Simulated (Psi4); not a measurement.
# A workflow on CuF (fluorocopper)

Wanted: a structure relaxation (singlet CuF, PBE0-D4/def2-SVP), then the energy (doublet CuF+, UPBE0-D4/def2-SVP), then a structure relaxation (doublet CuF+, UPBE0-D4/def2-SVP), then a single-point energy (singlet CuF, PBE0-D4/def2-SVP) of CuF. 

The results are computed with Psi4 1.11.

**Measured values to compare with.**

NIST CCCBDB quotes, for the gas: dipole moment 5.77 D.

From Huber and Herzberg, Constants of Diatomic Molecules, for the gas: bond length 1.74493 Å.

The runs below are set against these values where they give the same quantity.

## Step 1: The system as given

CuF: 2 atoms, total charge 0, spin state singlet. SMILES: `[F][Cu]`. All atoms were displaced at random from a relaxed shape. The run starts from this shape.

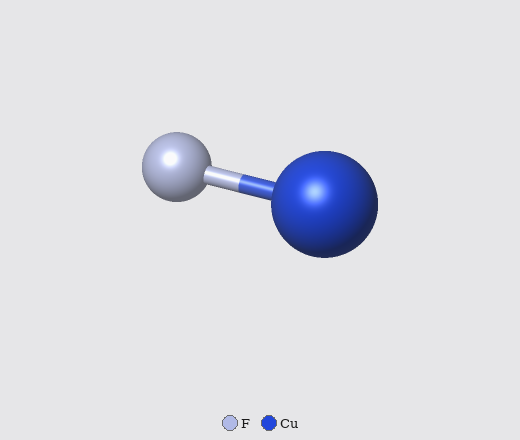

Viewed from a chosen angle; fluorine light blue, copper blue.

## Step 2: A structure relaxation at PBE0-D4/def2-SVP (density fitting) (run 1)

Contents of cuf.py:

```python
import psi4

psi4.set_memory(1600000000)
psi4.set_num_threads(1)
psi4.core.set_output_file('cuf.out', False)

molecule = psi4.geometry("""
0 1
F      0.665916    -0.245292     0.430476
Cu    -0.788346     0.227651    -0.337992
symmetry c1
""")

psi4.set_options(dict(basis='def2-SVP', reference='rks'))

energy_value = psi4.optimize("pbe0-d4", molecule=molecule)
print(f'total energy {energy_value:.8f} hartree = {energy_value * 27.211386:.5f} eV')
molecule.save_xyz_file('final.xyz', False)
```

Run with:

```sh
$ python cuf.py
```

cuf.out:

```text
[...]
  Running in c1 symmetry.
[...]
  Nuclear repulsion =   80.700240475502881
[...]
  Multiplicity = 1
[...]
  Nalpha       = 19
  Nbeta        = 19
[...]
    Number of basis functions: 45
[...]
   @DF-RKS iter   1: -1737.74862583288495   -9.90888e-01   4.50722e-02 DIIS/ADIIS
[...]
   @DF-RKS iter   8: -1739.68504361047303   -4.54747e-13   9.49727e-10 DIIS
[...]
  @DF-RKS Final Energy: -1739.68504361047303
   => Energetics <=
    Nuclear Repulsion Energy =             78.9092547609693753
    One-Electron Energy =               -2585.2633598686461482
    Two-Electron Energy =                 825.1353245054237959
    DFT Exchange-Correlation Energy =     -58.4658430418757362
    Empirical Dispersion Energy =          -0.0004199663442302
    VV10 Nonlocal Energy =                  0.0000000000000000
    Total Energy =                      -1739.6850436104730306
[...]
 Multipole Moments:
 ------------------------------------------------------------------------------------
     Multipole            Electronic (a.u.)      Nuclear  (a.u.)        Total (a.u.)
 ------------------------------------------------------------------------------------
 L = 1.  Multiply by 2.5417464519 to convert [e a0] to [Debye]
 Dipole X            :          0.0000000           -0.0000000            0.0000000
 Dipole Y            :         -0.0000000            0.0000000           -0.0000000
 Dipole Z            :         -2.6560427            0.6222409           -2.0338018
 Magnitude           :                                                    2.0338018
[...]
  -Total Gradient:
     Atom            X                  Y                   Z
    ------   -----------------  -----------------  -----------------
       1        0.000000000000    -0.000000000000    -0.000093524998
       2       -0.000000000000    -0.000000000000     0.000004563253
[...]
```

The script printed:

```text
Some dependencies such as QCElemental have not yet finished migration to pydantic v2. If issues are encountered please downgrade pydantic or upgrade QCElemental as appropriate
Optimizer: Optimization complete!
total energy -1739.68504361 hartree = -47339.24124 eV
```

Run time: 10 s. Hardware: 1 thread of Intel Xeon at 2.60GHz (Ice Lake), shared host; peak memory 0.3 GiB.

Steps, from the record of the run:

```csv
step,energy from the first frame kept (eV),largest force (eV/Å)
0,0.0000,0.9032
1,-0.0153,0.2645
2,-0.0168,0.0276
3,-0.0168,0.0048
```

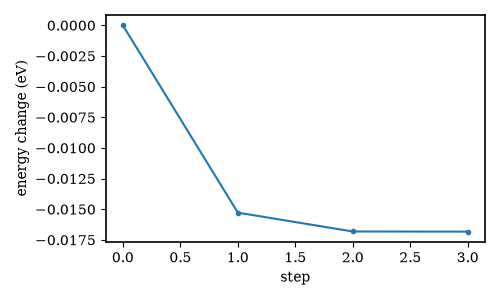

Energy along the run.

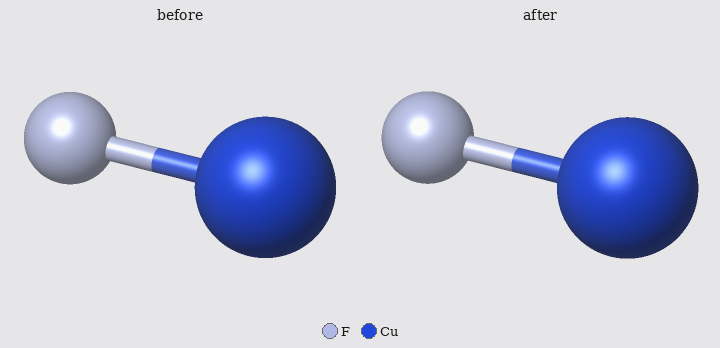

Before and after, at one scale.

After the run. Bond lengths: F1–Cu2 1.750 Å.

## Step 3: The doublet cation: the energy at UPBE0-D4/def2-SVP (density fitting) (run 2)

Contents of cuf.inp:

```
memory 1.6 GB

molecule geom {
  1 2
  F      0.691269    -0.253537     0.443873
  Cu    -0.796000     0.230140    -0.342037
}

set {
  basis     def2-SVP
  reference uks
}

E = energy("pbe0-d4")
print_variables()
```

Run with:

```sh
$ psi4 -n 1 cuf.inp cuf.out
```

cuf.out:

```text
[...]
  Running in c2v symmetry.
[...]
  Nuclear repulsion =   78.909255414265857
[...]
  Multiplicity = 2
[...]
  Nalpha       = 19
  Nbeta        = 18
[...]
    Number of basis functions: 45
[...]
   @DF-UKS iter   1: -1737.22958931794301   -5.14667e-01   8.19581e-02 ADIIS/DIIS
[...]
   @DF-UKS iter  13: -1739.31568992792950   -9.16316e-10   3.05692e-07 DIIS
[...]
   @S^2 Observed:                7.552172818E-01
[...]
  @DF-UKS Final Energy: -1739.31568992792950
   => Energetics <=
    Nuclear Repulsion Energy =             78.9092554142658571
    One-Electron Energy =               -2569.8105592869974316
    Two-Electron Energy =                 809.7386208993468699
    DFT Exchange-Correlation Energy =     -58.1526663221167297
    Empirical Dispersion Energy =          -0.0003406324278281
    VV10 Nonlocal Energy =                  0.0000000000000000
    Total Energy =                      -1739.3156899279294976
  UHF NO Occupations:
  HONO-2 :   10 A1 1.9996886
  HONO-1 :    3 B2 1.9979452
[...]
 Multipole Moments:
 ------------------------------------------------------------------------------------
     Multipole            Electronic (a.u.)      Nuclear  (a.u.)        Total (a.u.)
 ------------------------------------------------------------------------------------
 L = 1.  Multiply by 2.5417464519 to convert [e a0] to [Debye]
 Dipole X            :          0.0000000           -0.0000000           -0.0000000
 Dipole Y            :          0.0000000            0.0000000            0.0000000
 Dipole Z            :         -2.2330926            0.6222409           -1.6108517
 Magnitude           :                                                    1.6108517
[...]
```

Run time: 5.1 s. Hardware: 1 thread of Intel Xeon at 2.60GHz (Ice Lake), shared host; peak memory 0.27 GiB.

## Step 4: The doublet cation: a geometry optimisation at UPBE0-D4/def2-SVP (density fitting) (run 3)

Contents of run.py:

```python
import psi4

psi4.set_memory('1600 MB')
psi4.set_num_threads(1)
psi4.core.set_output_file('cuf.out', False)

m = psi4.geometry("""
1 2
F      0.691269    -0.253537     0.443873
Cu    -0.796000     0.230140    -0.342037
symmetry c1
""")

psi4.set_options({
    'reference': 'uks',
})

energy_value = psi4.optimize("pbe0-d4/def2-SVP")
print(f'total energy {energy_value:.8f} hartree = {energy_value * 27.211386:.5f} eV')
print(m.to_string(dtype='xyz', units='Angstrom'))
for k, v in sorted(psi4.core.scalar_variables().items()):
    print(f'{k:45s} {v:18.10f}')
```

Run with:

```sh
$ python run.py
```

cuf.out:

```text
[...]
  Running in c1 symmetry.
[...]
  Nuclear repulsion =   78.909255414265857
[...]
  Multiplicity = 2
[...]
  Nalpha       = 19
  Nbeta        = 18
[...]
    Number of basis functions: 45
[...]
   @DF-UKS iter   1: -1737.22958944256152   -5.14667e-01   4.66834e-02 DIIS/ADIIS
[...]
   @DF-UKS iter   7: -1739.31583847352613   -5.00222e-12   9.52669e-09 DIIS
[...]
   @S^2 Observed:                7.552491689E-01
[...]
  @DF-UKS Final Energy: -1739.31583847352613
   => Energetics <=
    Nuclear Repulsion Energy =             77.9096390167166817
    One-Electron Energy =               -2567.9726331897563796
    Two-Electron Energy =                 808.9000208323457173
    DFT Exchange-Correlation Energy =     -58.1525248315480070
    Empirical Dispersion Energy =          -0.0003403012841243
    VV10 Nonlocal Energy =                  0.0000000000000000
    Total Energy =                      -1739.3158384735261279
  UHF NO Occupations:
  HONO-2 :   17  A 1.9996783
  HONO-1 :   18  A 1.9979431
[...]
  -Total Gradient:
     Atom            X                  Y                   Z
    ------   -----------------  -----------------  -----------------
       1        0.000000000008     0.000000000098    -0.000079682501
       2       -0.000000000008    -0.000000000097    -0.000047348969
[...]
    Final optimized geometry and variables:
    Molecular point group: c1
    Full point group: C_inf_v
    Geometry (in Angstrom), charge = 1, multiplicity = 2:
    F            0.000000000000     0.000000000000     1.361673688458
    CU          -0.000000000000    -0.000000000000    -0.411088369331
[...]
```

Standard output:

```text
Some dependencies such as QCElemental have not yet finished migration to pydantic v2. If issues are encountered please downgrade pydantic or upgrade QCElemental as appropriate
Optimizer: Optimization complete!
total energy -1739.31583847 hartree = -47329.19466 eV
2
1 2 CuF
F                     0.000000000000     0.000000000000     1.361673688458
Cu                    0.000000000000     0.000000000000    -0.411088369331

CURRENT ENERGY                                  -1739.3158384735
CURRENT REFERENCE ENERGY                        -1739.3158384735
DD SOLVATION ENERGY                                 0.0000000000
DFT FUNCTIONAL TOTAL ENERGY                     -1739.3154981722
DFT TOTAL ENERGY                                -1739.3158384735
DFT VV10 ENERGY                                     0.0000000000
DFT XC ENERGY                                     -58.1525248315
DISPERSION CORRECTION ENERGY                       -0.0003403013
GRID ELECTRONS ALPHA                               18.9999785582
GRID ELECTRONS BETA                                17.9999854092
GRID ELECTRONS TOTAL                               36.9999639674
NUCLEAR REPULSION ENERGY                           77.9096390167
ONE-ELECTRON ENERGY                             -2567.9726331898
OPTIMIZATION ITERATIONS                             4.0000000000
PBE0-D4(BJ,EEQ)ATM DISPERSION CORRECTION ENERGY      -0.0003403013
PCM POLARIZATION ENERGY                             0.0000000000
PE ENERGY                                           0.0000000000
SCF ITERATION ENERGY                            -1739.3158384735
SCF ITERATIONS                                      7.0000000000
SCF TOTAL ENERGY                                -1739.3158384735
TWO-ELECTRON ENERGY                               808.9000208323
XC GRID RADIAL POINTS                              75.0000000000
XC GRID SPHERICAL POINTS                          302.0000000000
XC GRID TOTAL POINTS                            43807.0000000000
```

Run time: 12 s. Hardware: 1 thread of Intel Xeon at 2.60GHz (Ice Lake), shared host; peak memory 0.3 GiB.

Steps, from the record of the run:

```csv
step,energy from the first frame kept (eV),largest force (eV/Å)
0,0.0000,0.3758
1,-0.0033,0.1598
2,-0.0040,0.0144
3,-0.0040,0.0041
```

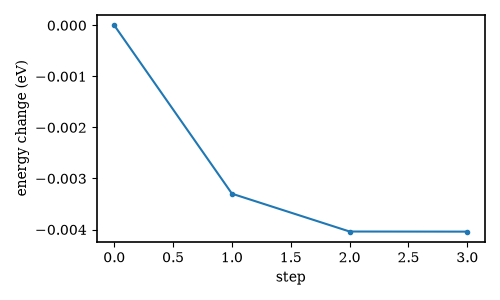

Energy along the run.

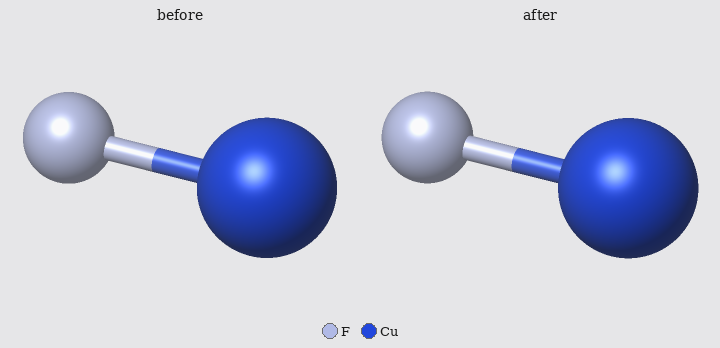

Before and after, at one scale.

After the run. Bond lengths: F1–Cu2 1.773 Å.

## Step 5: A single-point energy at PBE0-D4/def2-SVP (density fitting) (run 4)

Contents of job.in:

```
memory 1600 MB

molecule m {
  F
  Cu 1 1.772762
  units angstrom
}


E, wfn = energy("pbe0-d4/def2-SVP", return_wfn=True)
```

Run with:

```sh
$ psi4 -n 1 job.in job.out
```

job.out:

```text
[...]
  Running in c2v symmetry.
[...]
  Nuclear repulsion =   77.909641556435687
[...]
  Multiplicity = 1
[...]
  Nalpha       = 19
  Nbeta        = 19
[...]
    Number of basis functions: 45
[...]
   @DF-RKS iter   1: -1737.75697534216829   -1.06550e+00   7.89831e-02 ADIIS/DIIS
[...]
   @DF-RKS iter  12: -1739.68485782939297   -9.10518e-09   3.20406e-08 DIIS
[...]
  @DF-RKS Final Energy: -1739.68485782939297
   => Energetics <=
    Nuclear Repulsion Energy =             77.9096415564356874
    One-Electron Energy =               -2583.3384105172290219
    Two-Electron Energy =                 824.2095940629025108
    DFT Exchange-Correlation Energy =     -58.4652632348441443
    Empirical Dispersion Energy =          -0.0004196966582128
    VV10 Nonlocal Energy =                  0.0000000000000000
    Total Energy =                      -1739.6848578293929677
[...]
 Multipole Moments:
 ------------------------------------------------------------------------------------
     Multipole            Electronic (a.u.)      Nuclear  (a.u.)        Total (a.u.)
 ------------------------------------------------------------------------------------
 L = 1.  Multiply by 2.5417464519 to convert [e a0] to [Debye]
 Dipole X            :          0.0000000            0.0000000            0.0000000
 Dipole Y            :          0.0000000            0.0000000            0.0000000
 Dipole Z            :          2.6995782           -0.6302246            2.0693536
 Magnitude           :                                                    2.0693536
[...]
```

Run time: 4.5 s. Hardware: 1 thread of Intel Xeon at 2.60GHz (Ice Lake), shared host; peak memory 0.27 GiB.

## Step 6: Outcome

| quantity | value |
| --- | --- |
| run 1, PBE0-D4/def2-SVP: total energy at the end | -1739.68504 Eh |
| run 1, PBE0-D4/def2-SVP: dipole moment | 5.17 D |
| run 1, PBE0-D4/def2-SVP: HOMO energy | -6.66 eV |
| run 1, PBE0-D4/def2-SVP: LUMO energy | -2.44 eV |
| run 1, PBE0-D4/def2-SVP: HOMO–LUMO gap | 4.22 eV |
| run 1, PBE0-D4/def2-SVP: bond length | 1.750 Å |
| run 1, PBE0-D4/def2-SVP: dispersion energy | -1.10 kJ/mol |
| doublet cation, run 2: total energy | -1739.31569 Eh |
| doublet cation, run 2: HOMO energy (highest over α and β) | -17.28 eV |
| doublet cation, run 2: LUMO energy (lowest over α and β) | -13.39 eV |
| doublet cation, run 2: dispersion energy | -0.89 kJ/mol |
| doublet cation, run 2: ⟨S²⟩ | 0.755 |
| doublet cation, run 3: total energy at the end | -1739.31584 Eh |
| doublet cation, run 3: HOMO energy (highest over α and β) | -17.25 eV |
| doublet cation, run 3: LUMO energy (lowest over α and β) | -13.38 eV |
| doublet cation, run 3: bond length | 1.773 Å |
| doublet cation, run 3: dispersion energy | -0.89 kJ/mol |
| doublet cation, run 3: ⟨S²⟩ | 0.755 |
| run 4, PBE0-D4/def2-SVP: total energy | -1739.68486 Eh |
| run 4, PBE0-D4/def2-SVP: dipole moment | 5.26 D |
| run 4, PBE0-D4/def2-SVP: HOMO energy | -6.67 eV |
| run 4, PBE0-D4/def2-SVP: LUMO energy | -2.47 eV |
| run 4, PBE0-D4/def2-SVP: HOMO–LUMO gap | 4.20 eV |
| adiabatic ionisation energy (to the doublet cation, no zero-point term) | 10.047 eV |

What this shows: The adiabatic ionisation energy (to the doublet cation, no zero-point term) is 10.05 eV (969 kJ/mol). The optimisation (run 1, PBE0-D4/def2-SVP) took 4 steps and changed the energy by -0.017 eV. At PBE0-D4/def2-SVP: The measured dipole moment is 5.77 D (NIST CCCBDB); the computed value is 0.60 D (10 %) too low. At PBE0-D4/def2-SVP: Experiment gives 1.745 Å for the bond length (Huber and Herzberg, Constants of Diatomic Molecules), so the computed value is 0.005 Å (0.3 %) too high. The optimisation (doublet cation, run 3) took 4 steps and changed the energy by -0.004 eV.
